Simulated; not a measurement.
# Whose spectrum is this?

Method: PBE, independent particles, without spin-orbit coupling, line width 0.2 eV (Gaussian); metals get a typed carrier damping. The response is along the first axis of the cell.

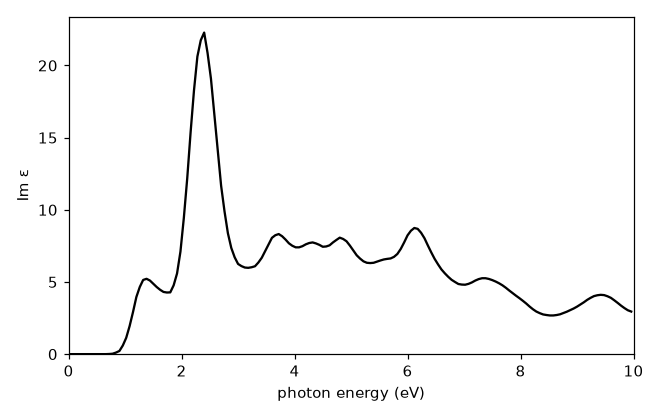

Q: Which of these systems gave the spectrum?
A. Ba2PF (R-3m)
B. CaHfP2 (R-3m)
C. HfPI (R-3m)

A: C. HfPI (R-3m): least direct gap 1.14 eV, ε∞ = 11.95 along the first axis, strongest peak along the first axis at 2.38 eV. The others: CaHfP2 (R-3m), a metal, with a Drude term, main peak of the conductivity above 1 eV at 5.50 eV; Ba2PF (R-3m), least direct gap 1.18 eV, ε∞ = 7.02 along the first axis, strongest peak along the first axis at 5.08 eV.

Cells made by substitution are models, which may or may not match a known phase.

Wall times in the study that this comes from, which may hold more runs than are used here (PBE, cutoff 420 eV), on shared hosts:

| run | formula | atoms | k-mesh | dense mesh | hardware | wall time |
| --- | --- | --- | --- | --- | --- | --- |
| cell relaxation | HfPI | 6 | 6×6×6 | – | 2 threads of Arm Neoverse V2 | 54 s |
| SCF and bands | HfPI | 6 | 6×6×6 | – | 2 threads of Arm Neoverse V2 | 20 s |
| SCF and optical response | HfPI | 6 | 6×6×6 | 7×7×7 | 2 threads of Arm Neoverse V2 | 8.3 min |
| cell relaxation | CaHfP2 | 4 | 7×7×7 | – | 4 threads of Intel Xeon at 2.80GHz (Skylake/Cascade Lake) | 13 s |
| SCF and bands | CaHfP2 | 4 | 7×7×7 | – | 4 threads of Intel Xeon at 2.80GHz (Skylake/Cascade Lake) | 3.2 s |
| SCF and optical response | CaHfP2 | 4 | 9×9×9 | 14×14×14 | 4 threads of Intel Xeon at 2.80GHz (Skylake/Cascade Lake) | 3.3 min |
| SCF and bands | Ba2PF | 4 | 6×6×6 | – | 2 threads of Arm Neoverse V2 | 5.3 s |
| SCF and optical response | Ba2PF | 4 | 6×6×6 | 8×8×8 | 2 threads of Arm Neoverse V2 | 95 s |
